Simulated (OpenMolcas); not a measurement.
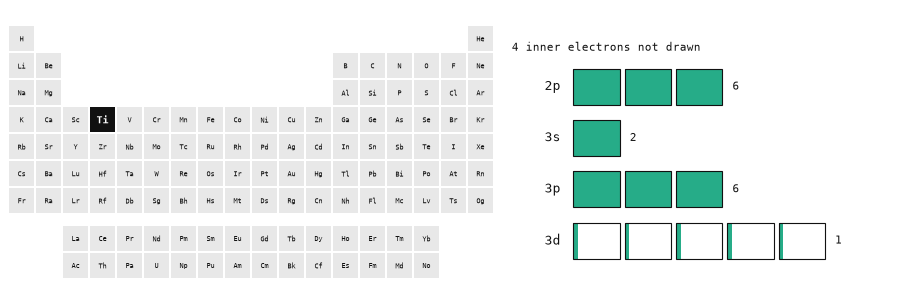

Fig. 1: Left, the place of titanium in the periodic table; right, the outer shells of the leading configuration of the lowest level: a box for each of the 2l + 1 orbitals, shaded by the share of the shell that is filled, with the electron count at the right.

Multiconfigurational calculation, with input and output: Ti³⁺

- system: Ti³⁺, among 2 point charges of −1 e at 1.66 Å, linear (D∞h), whose field is part of the energies.
- method: state-averaged SS-CASPT2, IPEA shift 0.25, imaginary shift 0.1 hartree, closed shells 3s 3p correlated, active space 1 electron in the shell 3d, basis ANO-RCC-VTZP, DKH2 scalar Hamiltonian, spin-orbit coupling by RASSI with atomic mean-field integrals (OpenMolcas)

### Summary

- outcome: converged
- energy of the lowest spin-free term: −853.30135 hartree
- energy of the lowest spin-orbit level: −853.30201 hartree
- CASPT2 correlation energy: −0.2685 hartree
- largest spread among components of a term: 1.6 cm⁻¹
- lowest reference weight: 0.957
- hardware: 1 thread of Intel Xeon (Sapphire Rapids), 10 GiB of memory available, shared host
- wall time: 0.62 s

### Notes

Limits: point charges lack covalency, field too small at true ligand charges.

### The input
```
&GATEWAY
Coord
1

Ti 0.0 0.0 0.0
Basis=ANO-RCC-VTZP
Group=XYZ
NoMove
AngMom=0.0 0.0 0.0
AMFI
XField
1 Angstrom 0
0.000000 0.000000 1.660000 -1.000000
&SEWARD
&RASSCF
FileOrb=start.orb
Symmetry=1
Spin=2
nActEl=1 0 0
Inactive=3 6
Ras2=5 0
CIRoot=5 5 1
SDav=5
CIMx=300
Iter=120 100
PrWF=0.3
OrbListing=Nothing
MaxOrb=0
>>> COPY $Project.JobIph JOB001
&RASSI
NrOfJobIphs=1 5
1 2 3 4 5
IphNames
JOB001
EJob
SpinOrbit
DIPRint=1.0
SOCoupling=1000.0
Subsets=2
Property=9
'ANGMOM' 1 'ANGMOM' 2 'ANGMOM' 3 'MLTPL  1' 1 'MLTPL  1' 2 'MLTPL  1' 3
'AMFI' 1 'AMFI' 2 'AMFI' 3
SOProperty=3
'ANGMOM' 1 'ANGMOM' 2 'ANGMOM' 3
>>> COPY JOB001 $Project.JobIph
&CASPT2
Multistate=5 1 2 3 4 5
NoMult
Frozen=2 3
IPEA=0.25
Imaginary=0.1
MaxIter=60
WThr=0.0 0.3 0.05
PrWF=0.5
NoMix
```

The file start.orb holds starting orbitals from an earlier step. A driver script formed the levels outside the program, from RASSI's spin-orbit matrix and the CASPT2 energies (for multi-state variants, the effective Hamiltonian), averaged over the components of each term or state. The log and the time are those of the CASPT2 step.

Launched with:
```bash
OMP_NUM_THREADS=1 MOLCAS_MEM=1689 MOLCAS_PROJECT=a pymolcas a.inp > a.log  # once for each step of the input, in one work folder
```

### Log (extracts)
```
--- CASPT2 ---
Orbital specifications:
      -----------------------

      Symmetry species                           1   2
                                                ag  au
      Frozen orbitals                            2   3
      Inactive orbitals                          1   3
      Active orbitals                            5   0
      Secondary orbitals                        22  23
      Deleted orbitals                           0   0
      Number of basis functions                 30  29
Type of calculation                        SS-CASPT2
      Fock operator                              state-specific
      IPEA shift                                 0.25
      Real shift                                 0.00
      Imaginary shift                            0.10
      The input orbitals will be transformed to quasi-canonical
Reference energy:        -853.0328358476
      E2 (Non-variational):      -0.2684207066
      Shift correction:          -0.0000874739
      E2 (Variational):          -0.2685081805
      Total energy:            -853.3013440281
      Residual norm:              0.0000000425
      Reference weight:           0.95720
      Contributions to the CASPT2 correlation energy
      Active & Virtual Only:          0.0000000000
      One Inactive Excited:          -0.0543217463
      Two Inactive Excited:          -0.2140989603
Reference energy:        -853.0328358476
      E2 (Non-variational):      -0.2684277974
      Shift correction:          -0.0000874889
      E2 (Variational):          -0.2685152863
      Total energy:            -853.3013511339
      Residual norm:              0.0000000425
      Reference weight:           0.95720
      Contributions to the CASPT2 correlation energy
      Active & Virtual Only:          0.0000000000
      One Inactive Excited:          -0.0543288371
      Two Inactive Excited:          -0.2140989603
::    CASPT2 Root  1     Total energy:   -853.30134403
::    CASPT2 Root  2     Total energy:   -853.30135113
::    CASPT2 Root  3     Total energy:   -853.26225997
::    CASPT2 Root  4     Total energy:   -853.26225997
::    CASPT2 Root  5     Total energy:   -853.23701657
```

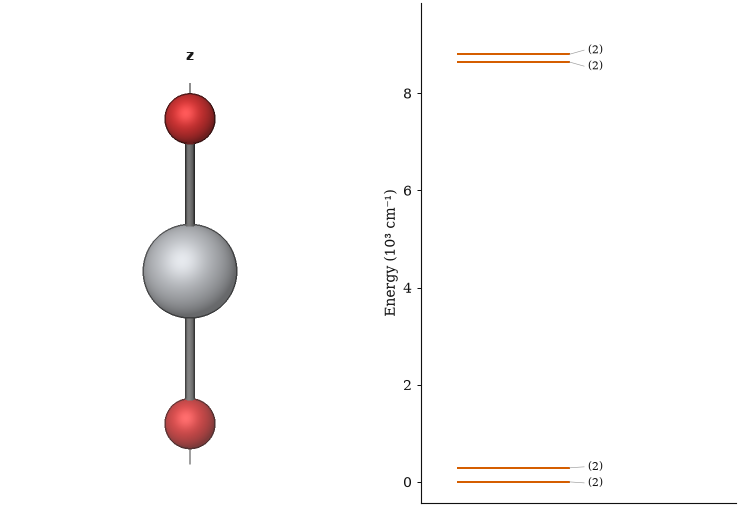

Fig. 2: Ti³⁺ (3d) among 2 point charges of −1 e at 1.66 Å, arranged as: linear (D∞h), with its levels. Labels give the representation in O, Td, D4 or D3 as the site allows (double group for half-integer spin) where it could be assigned and, in brackets, the degeneracy; spin-free states, where drawn, share the zero of the spin-orbit levels. The ground level is a Kramers doublet, 100 % from states of spin multiplicity 2. Its principal g values are 0.00, 0.00 and 2.00, easy-axis. The next level lies at 289 cm⁻¹.
